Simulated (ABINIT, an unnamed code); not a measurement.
# KBr (Fm-3m): response to strain, field and displacements, part 2 of 3

Wanted: the second derivatives of the energy of KBr (Fm-3m) by strain, field and displacement.

ABINIT 10.8.3; DFT LDA, scalar-relativistic, plane waves, JTH PAW pseudopotentials.

So far. Step 2 (Relaxation): The volume changes by +0.5 % from the cell with which this run began. Step 5 (Zone-centre response): The acoustic modes at Γ come out as far as 6.0 cm⁻¹ from zero, where they should vanish, a small numerical error; the Born charges miss their sum rule by 7.7e-4 e, which is good. The relaxed cell has a = 6.382 Å (conventional setting).

**6. Modes with the sum rule**

anaddb reads the merged derivatives, imposes the acoustic sum rule and charge neutrality, and adds the LO-TO term along chosen directions. Relaxed-ion constants follow from the clamped ones, the internal strain and the force constants.

anaddb.abi

```
ddb_filepath "gamma_DDB"
output_file "anaddb.abo"
outdata_prefix "anaddb"
asr 1
chneut 1
enunit 2
eivec 1
nph1l 1
qph1l 0.0 0.0 0.0 1.0
dieflag 3
nph2l 3
qph2l 
    1.0 0.0 0.0 0.0
    0.0 0.0 1.0 0.0
    1.0 1.0 1.0 0.0
elaflag 3
instrflag 1
```

mrgddb.in

```
gamma_DDB
merged
1
dfpt_gammao_DS2_DDB
```

On the command line:

```bash
> mrgddb < mrgddb.in > mrgddb.log
> OMP_NUM_THREADS=1 anaddb anaddb.abi > anaddb.log
```

anaddb.abo, the main output file:

```text
[banners, grids, parts of the stress and lines that vanish by symmetry left out]
-outvars_anaddb: echo values of input variables ----------------------

 Flags :
[...]
Dielectric Tensor and Effective Charges
[...]
Effective charge tensors after
[...]
Phonon wavevector (reduced coordinates) :  0.00000  0.00000  0.00000
 Phonon energies in Hartree :
[...]
Phonon energies in meV     :
-  0.000000E+00  0.000000E+00  0.000000E+00  1.608773E+01  1.608773E+01
-  1.608773E+01
 Phonon frequencies in cm-1    :
-  0.000000E+00  0.000000E+00  0.000000E+00  1.297563E+02  1.297563E+02
-  1.297563E+02
 Phonon frequencies in Thz     :
-  0.000000E+00  0.000000E+00  0.000000E+00  3.889995E+00  3.889995E+00
-  3.889995E+00
 Phonon energies in Kelvin  :
-  0.000000E+00  0.000000E+00  0.000000E+00  1.866903E+02  1.866903E+02
-  1.866903E+02
[...]
-  1  0.00000000E+00  0.00000000E+00  2.14705082E-03
-     0.00000000E+00  0.00000000E+00  0.00000000E+00
-  2  0.00000000E+00  0.00000000E+00  2.14705043E-03
-     0.00000000E+00  0.00000000E+00  0.00000000E+00
[...]
-  1  0.00000000E+00 -2.14705082E-03  0.00000000E+00
-     0.00000000E+00  0.00000000E+00  0.00000000E+00
-  2  0.00000000E+00 -2.14705043E-03  0.00000000E+00
-     0.00000000E+00  0.00000000E+00  0.00000000E+00
[...]
-  1  2.14705082E-03  0.00000000E+00  0.00000000E+00
-     0.00000000E+00  0.00000000E+00  0.00000000E+00
-  2  2.14705043E-03  0.00000000E+00  0.00000000E+00
-     0.00000000E+00  0.00000000E+00  0.00000000E+00
[...]
-  1  0.00000000E+00  0.00000000E+00 -3.06935815E-03
-     0.00000000E+00  0.00000000E+00  0.00000000E+00
-  2  0.00000000E+00  0.00000000E+00  1.50188611E-03
-     0.00000000E+00  0.00000000E+00  0.00000000E+00
[...]
-  1  0.00000000E+00 -3.06935816E-03  0.00000000E+00
-     0.00000000E+00  0.00000000E+00  0.00000000E+00
-  2  0.00000000E+00  1.50188611E-03  0.00000000E+00
-     0.00000000E+00  0.00000000E+00  0.00000000E+00
[...]
-  1  3.06935816E-03  0.00000000E+00  0.00000000E+00
-     0.00000000E+00  0.00000000E+00  0.00000000E+00
-  2 -1.50188611E-03  0.00000000E+00  0.00000000E+00
-     0.00000000E+00  0.00000000E+00  0.00000000E+00
[...]
-     1         -0.000000     0.000000     0.000000     0.000000
-     2          0.000000    -0.000000     0.000000     0.000000
-     3          0.000000     0.000000    -0.000000     0.000000
-     4          0.000033    -0.000040    -1.466245     1.466245
-     5          0.000009    -1.466245     0.000040     1.466245
-     6          1.466245     0.000009     0.000033     1.466245
[...]
-   1     Real    0.0000E+00  0.0000E+00  0.0000E+00  0.0000E+00  0.0000E+00  0.0000E+00  0.0000E+00
[...]
-   2     Real    0.0000E+00  0.0000E+00  0.0000E+00  0.0000E+00  0.0000E+00  0.0000E+00  0.0000E+00
[...]
-   3     Real    0.0000E+00  0.0000E+00  0.0000E+00  0.0000E+00  0.0000E+00  0.0000E+00  0.0000E+00
[...]
-   4     Real    1.2838E-14  1.8260E-14  2.5103E-05 -1.5311E-14 -5.6770E-10  6.7705E-10  2.5103E-05
[...]
-   5     Real    0.0000E+00  2.5103E-05  1.8261E-14 -1.4736E-10  0.0000E+00 -6.7705E-10  2.5103E-05
[...]
-   6     Real    2.5103E-05  0.0000E+00  1.2838E-14  1.4738E-10  5.6770E-10  0.0000E+00  2.5103E-05
[...]
Phonon at Gamma, with non-analyticity in the
[...]
Phonon energies in Hartree :
[...]
Phonon energies in meV     :
-  0.000000E+00  0.000000E+00  0.000000E+00  1.608773E+01  1.608773E+01
-  2.136125E+01
 Phonon frequencies in cm-1    :
-  0.000000E+00  0.000000E+00  0.000000E+00  1.297563E+02  1.297563E+02
-  1.722901E+02
 Phonon frequencies in Thz     :
-  0.000000E+00  0.000000E+00  0.000000E+00  3.889995E+00  3.889995E+00
-  5.165128E+00
 Phonon energies in Kelvin  :
-  0.000000E+00  0.000000E+00  0.000000E+00  1.866903E+02  1.866903E+02
-  2.478870E+02
[...]
-  1  0.00000000E+00  0.00000000E+00  2.14705082E-03
-     0.00000000E+00  0.00000000E+00  0.00000000E+00
-  2  0.00000000E+00  0.00000000E+00  2.14705043E-03
-     0.00000000E+00  0.00000000E+00  0.00000000E+00
[...]
Phonon at Gamma, with non-analyticity in the
[...]
Phonon energies in Hartree :
[...]
Phonon energies in meV     :
-  0.000000E+00  0.000000E+00  0.000000E+00  1.608773E+01  1.608773E+01
-  2.136125E+01
 Phonon frequencies in cm-1    :
-  0.000000E+00  0.000000E+00  0.000000E+00  1.297563E+02  1.297563E+02
-  1.722901E+02
 Phonon frequencies in Thz     :
-  0.000000E+00  0.000000E+00  0.000000E+00  3.889995E+00  3.889995E+00
-  5.165128E+00
 Phonon energies in Kelvin  :
-  0.000000E+00  0.000000E+00  0.000000E+00  1.866903E+02  1.866903E+02
-  2.478870E+02
[...]
Phonon at Gamma, with non-analyticity in the
[...]
Phonon energies in Hartree :
[...]
Phonon energies in meV     :
-  0.000000E+00  0.000000E+00  0.000000E+00  1.608773E+01  1.608773E+01
-  2.136125E+01
 Phonon frequencies in cm-1    :
-  0.000000E+00  0.000000E+00  0.000000E+00  1.297563E+02  1.297563E+02
-  1.722901E+02
 Phonon frequencies in Thz     :
-  0.000000E+00  0.000000E+00  0.000000E+00  3.889995E+00  3.889995E+00
-  5.165128E+00
 Phonon energies in Kelvin  :
-  0.000000E+00  0.000000E+00  0.000000E+00  1.866903E+02  1.866903E+02
-  2.478870E+02
[...]
-  1  0.00000000E+00 -2.14705073E-03 -4.77176642E-07
-     0.00000000E+00  0.00000000E+00  0.00000000E+00
-  2  0.00000000E+00 -2.14705039E-03 -4.77233461E-07
-     0.00000000E+00  0.00000000E+00  0.00000000E+00
[...]
-  1  2.14705078E-03  0.00000000E+00  0.00000000E+00
-     0.00000000E+00  0.00000000E+00  0.00000000E+00
-  2  2.14705044E-03  0.00000000E+00  0.00000000E+00
-     0.00000000E+00  0.00000000E+00  0.00000000E+00
[...]
-  1  3.39001575E-04  1.98091503E-03 -2.31991661E-03
-     0.00000000E+00  0.00000000E+00  0.00000000E+00
-  2 -1.65878901E-04 -9.69293457E-04  1.13517236E-03
-     0.00000000E+00  0.00000000E+00  0.00000000E+00
[...]
-  1  2.48308630E-03 -1.53512713E-03 -9.47959176E-04
-     0.00000000E+00  0.00000000E+00  0.00000000E+00
-  2 -1.21501391E-03  7.51162295E-04  4.63851610E-04
-     0.00000000E+00  0.00000000E+00  0.00000000E+00
[...]
Direction                     Dielectric constant
[...]
Elastic Tensor (clamped ion) (unit:10^2GP):
[...]
Elastic Tensor (relaxed ion) (unit:10^2GP):
[...]
0.0000000   0.0000000  -0.0000000  -0.0000000  19.9676922   0.0000000
  -0.0000000   0.0000000   0.0000000  -0.0000000  -0.0000000  19.9676931
-
```

Read from the output:

* highest optical zone-centre mode (no LO-TO term): 129.8 cm⁻¹
* lowest optical zone-centre mode: 129.8 cm⁻¹
* mean static dielectric constant: 4.755
* highest mode moved by the LO-TO term: 172.3 cm⁻¹

No LO-TO term; unit eigenvectors of the mass-weighted matrix, from anaddb's displacements. Modes at Γ, with each element's share of the kinetic energy:

| mode | frequency (cm⁻¹) | symmetry | K % | Br % |
| --- | --- | --- | --- | --- |
| 1 | 0.0 | acoustic | 33 | 67 |
| 2 | 0.0 | acoustic | 33 | 67 |
| 3 | 0.0 | acoustic | 33 | 67 |
| 4 | 129.8 | T1u | 67 | 33 |
| 5 | 129.8 | T1u | 67 | 33 |
| 6 | 129.8 | T1u | 67 | 33 |

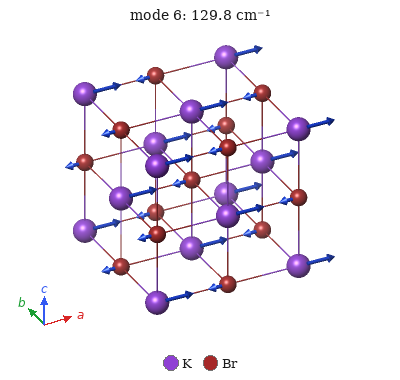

Displacement patterns of mode 6 at Γ; arrows are exaggerated. Some periodic images of atoms are drawn too.

Trace of the oscillator strength, degenerate modes summed. Infrared lines, with heights relative to the strongest:

| position (cm⁻¹) | lines merged | IR intensity, relative |
| --- | --- | --- |
| 130 | 3 | 100 |

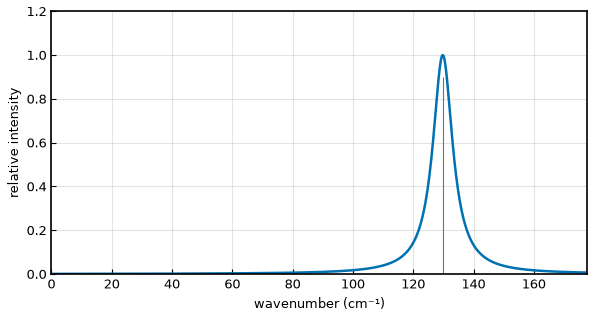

The infrared spectrum, broadened with Lorentzians of width 8 cm⁻¹; bars mark the lines.

Static dielectric tensor (ions relaxed, fixed cell):

```
4.76 0.00 0.00
0.00 4.76 0.00
0.00 0.00 4.76
```

C, clamped ions (GPa):

```
50.04  5.31  5.31  0.00  0.00  0.00
 5.31 50.04  5.31  0.00  0.00  0.00
 5.31  5.31 50.04  0.00  0.00  0.00
 0.00  0.00  0.00  5.01  0.00  0.00
 0.00  0.00  0.00  0.00  5.01  0.00
 0.00  0.00  0.00  0.00  0.00  5.01
```

C, relaxed ions (GPa):

```
50.04  5.31  5.31  0.00  0.00  0.00
 5.31 50.04  5.31  0.00  0.00  0.00
 5.31  5.31 50.04  0.00  0.00  0.00
 0.00  0.00  0.00  5.01  0.00  0.00
 0.00  0.00  0.00  0.00  5.01  0.00
 0.00  0.00  0.00  0.00  0.00  5.01
```

The rule moves no optical mode by more than 0.3 cm⁻¹.

**7. Sum rules set otherwise (asr 0)**

Without the rule the raw error of the acoustic modes shows.

Edit anaddb.abi of step 6 so:

```diff
@@ -3,4 +3,4 @@
 outdata_prefix "anaddb"
-asr 1
-chneut 1
+asr 0
+chneut 0
 enunit 2
```

mrgddb.in is that of step 6.

anaddb.abo, the main output file:

```text
[banners, grids, parts of the stress and lines that vanish by symmetry left out]
-outvars_anaddb: echo values of input variables ----------------------

 Flags :
[...]
Dielectric Tensor and Effective Charges
[...]
Effective charge tensors after
[...]
Phonon wavevector (reduced coordinates) :  0.00000  0.00000  0.00000
 Phonon energies in Hartree :
[...]
Phonon energies in meV     :
-  7.405971E-01  7.405971E-01  7.405971E-01  1.612208E+01  1.612208E+01
-  1.612208E+01
 Phonon frequencies in cm-1    :
-  5.973319E+00  5.973319E+00  5.973319E+00  1.300333E+02  1.300333E+02
-  1.300333E+02
 Phonon frequencies in Thz     :
-  1.790756E-01  1.790756E-01  1.790756E-01  3.898300E+00  3.898300E+00
-  3.898300E+00
 Phonon energies in Kelvin  :
-  8.594273E+00  8.594273E+00  8.594273E+00  1.870889E+02  1.870889E+02
-  1.870889E+02
[...]
-  1  0.00000000E+00 -1.15099973E-07  2.13807017E-03
-     0.00000000E+00  0.00000000E+00  0.00000000E+00
-  2  0.00000000E+00 -1.15819242E-07  2.15143114E-03
-     0.00000000E+00  0.00000000E+00  0.00000000E+00
[...]
-  1  0.00000000E+00 -2.13807017E-03 -1.15100061E-07
-     0.00000000E+00  0.00000000E+00  0.00000000E+00
-  2  0.00000000E+00 -2.15143114E-03 -1.15819331E-07
-     0.00000000E+00  0.00000000E+00  0.00000000E+00
[...]
-  1  2.13807018E-03  0.00000000E+00  0.00000000E+00
-     0.00000000E+00  0.00000000E+00  0.00000000E+00
-  2  2.15143114E-03  0.00000000E+00  0.00000000E+00
-     0.00000000E+00  0.00000000E+00  0.00000000E+00
[...]
-  1  0.00000000E+00 -1.56660092E-07 -3.07562069E-03
-     0.00000000E+00  0.00000000E+00  0.00000000E+00
-  2  0.00000000E+00  0.00000000E+00  1.49560405E-03
-     0.00000000E+00  0.00000000E+00  0.00000000E+00
[...]
-  1  0.00000000E+00  3.07562069E-03 -1.56659719E-07
-     0.00000000E+00  0.00000000E+00  0.00000000E+00
-  2  0.00000000E+00 -1.49560405E-03  0.00000000E+00
-     0.00000000E+00  0.00000000E+00  0.00000000E+00
[...]
-  1  3.07562069E-03  0.00000000E+00  0.00000000E+00
-     0.00000000E+00  0.00000000E+00  0.00000000E+00
-  2 -1.49560405E-03  0.00000000E+00  0.00000000E+00
-     0.00000000E+00  0.00000000E+00  0.00000000E+00
[...]
-     1         -0.000000     0.000000    -0.004281     0.004281
-     2         -0.000000     0.004281     0.000000     0.004281
-     3         -0.004281    -0.000000     0.000000     0.004281
-     4          0.000021    -0.000075    -1.465185     1.465185
-     5          0.000013     1.465185    -0.000075     1.465185
-     6          1.465185    -0.000013     0.000021     1.465185
[...]
-   1     Real    0.0000E+00  0.0000E+00  1.6861E-10  0.0000E+00  0.0000E+00  0.0000E+00  1.6861E-10
[...]
-   2     Real    0.0000E+00  1.6861E-10  0.0000E+00  0.0000E+00  0.0000E+00  0.0000E+00  1.6861E-10
[...]
-   3     Real    1.6861E-10  0.0000E+00  0.0000E+00  0.0000E+00  0.0000E+00  0.0000E+00  1.6861E-10
[...]
-   4     Real    0.0000E+00  6.5145E-14  2.5109E-05 -1.7913E-14 -3.5168E-10  1.2790E-09  2.5109E-05
[...]
-   5     Real    0.0000E+00  2.5109E-05  6.5145E-14  2.1740E-10 -1.1073E-14 -1.2790E-09  2.5109E-05
[...]
-   6     Real    2.5109E-05  0.0000E+00  0.0000E+00 -2.1738E-10  3.5169E-10  0.0000E+00  2.5109E-05
[...]
Phonon at Gamma, with non-analyticity in the
[...]
Phonon energies in Hartree :
[...]
Phonon energies in meV     :
-  7.405971E-01  7.405971E-01  7.411053E-01  1.612208E+01  1.612208E+01
-  2.138823E+01
 Phonon frequencies in cm-1    :
-  5.973319E+00  5.973319E+00  5.977418E+00  1.300333E+02  1.300333E+02
-  1.725077E+02
 Phonon frequencies in Thz     :
-  1.790756E-01  1.790756E-01  1.791985E-01  3.898300E+00  3.898300E+00
-  5.171652E+00
 Phonon energies in Kelvin  :
-  8.594273E+00  8.594273E+00  8.600170E+00  1.870889E+02  1.870889E+02
-  2.482002E+02
[...]
-  1  0.00000000E+00  1.15098363E-07 -2.13807017E-03
-     0.00000000E+00  0.00000000E+00  0.00000000E+00
-  2  0.00000000E+00  1.15817622E-07 -2.15143114E-03
-     0.00000000E+00  0.00000000E+00  0.00000000E+00
[...]
Phonon at Gamma, with non-analyticity in the
[...]
Phonon energies in Hartree :
[...]
Phonon energies in meV     :
-  7.405971E-01  7.405971E-01  7.411053E-01  1.612208E+01  1.612208E+01
-  2.138823E+01
 Phonon frequencies in cm-1    :
-  5.973319E+00  5.973319E+00  5.977417E+00  1.300333E+02  1.300333E+02
-  1.725077E+02
 Phonon frequencies in Thz     :
-  1.790756E-01  1.790756E-01  1.791985E-01  3.898300E+00  3.898300E+00
-  5.171652E+00
 Phonon energies in Kelvin  :
-  8.594273E+00  8.594273E+00  8.600170E+00  1.870889E+02  1.870889E+02
-  2.482002E+02
[...]
Phonon at Gamma, with non-analyticity in the
[...]
Phonon energies in Hartree :
[...]
Phonon energies in meV     :
-  7.405971E-01  7.405971E-01  7.411053E-01  1.612208E+01  1.612208E+01
-  2.138823E+01
 Phonon frequencies in cm-1    :
-  5.973319E+00  5.973319E+00  5.977417E+00  1.300333E+02  1.300333E+02
-  1.725077E+02
 Phonon frequencies in Thz     :
-  1.790756E-01  1.790756E-01  1.791985E-01  3.898300E+00  3.898300E+00
-  5.171652E+00
 Phonon energies in Kelvin  :
-  8.594273E+00  8.594273E+00  8.600170E+00  1.870889E+02  1.870889E+02
-  2.482002E+02
[...]
-  1  1.73289671E-03 -1.04938696E-03 -6.83520346E-04
-     0.00000000E+00  0.00000000E+00  0.00000000E+00
-  2  1.74372573E-03 -1.05594466E-03 -6.87791709E-04
-     0.00000000E+00  0.00000000E+00  0.00000000E+00
[...]
-  1  1.23640918E-03  1.23640252E-03  1.23640030E-03
-     0.00000000E+00  0.00000000E+00  0.00000000E+00
-  2  1.24116639E-03  1.24115969E-03  1.24115746E-03
-     0.00000000E+00  0.00000000E+00  0.00000000E+00
[...]
-  1  3.39730398E-04  1.98493381E-03 -2.32466421E-03
-     0.00000000E+00  0.00000000E+00  0.00000000E+00
-  2 -1.65203128E-04 -9.65227947E-04  1.13043107E-03
-     0.00000000E+00  0.00000000E+00  0.00000000E+00
[...]
-  1  2.48814758E-03 -1.53828894E-03 -9.49858633E-04
-     0.00000000E+00  0.00000000E+00  0.00000000E+00
-  2 -1.20992930E-03  7.48034756E-04  4.61894544E-04
-     0.00000000E+00  0.00000000E+00  0.00000000E+00
[...]
Direction                     Dielectric constant
[...]
Increase cutoff energy or k-points sampling.
[...]
increase cutoff energy or k-points sampling.
[...]
Elastic Tensor (clamped ion) (unit:10^2GP):
[...]
Elastic Tensor (relaxed ion) (unit:10^2GP):
[...]
0.0000000   0.0000000  -0.0000000  -0.0000000  19.9676922   0.0000000
  -0.0000000   0.0000000   0.0000000  -0.0000000  -0.0000000  19.9676931
-
```

Read from the output:

- highest optical zone-centre mode (no LO-TO term): 130.0 cm⁻¹
- lowest optical zone-centre mode: 130.0 cm⁻¹
- mean static dielectric constant: 4.747

Zone-centre frequencies as printed; negative means imaginary. Modes:

| mode | frequency (cm⁻¹) |
| --- | --- |
| 1 | 5.97 |
| 2 | 5.97 |
| 3 | 5.97 |
| 4 | 130 |
| 5 | 130 |
| 6 | 130 |

(Part 2 of 3 ends here.)

[Host names and launcher messages were left out of these logs when they were recorded.]

[Logs are printed without paths, hosts, clocks, repeated set-up lines and the standing remarks that a program may print on its own settings, such as how far it seeks lower states.]

[Hosts, paths, dates, database ids (printed as entryN), source tags and the programs' standing remarks are cut or masked in the printed files.]
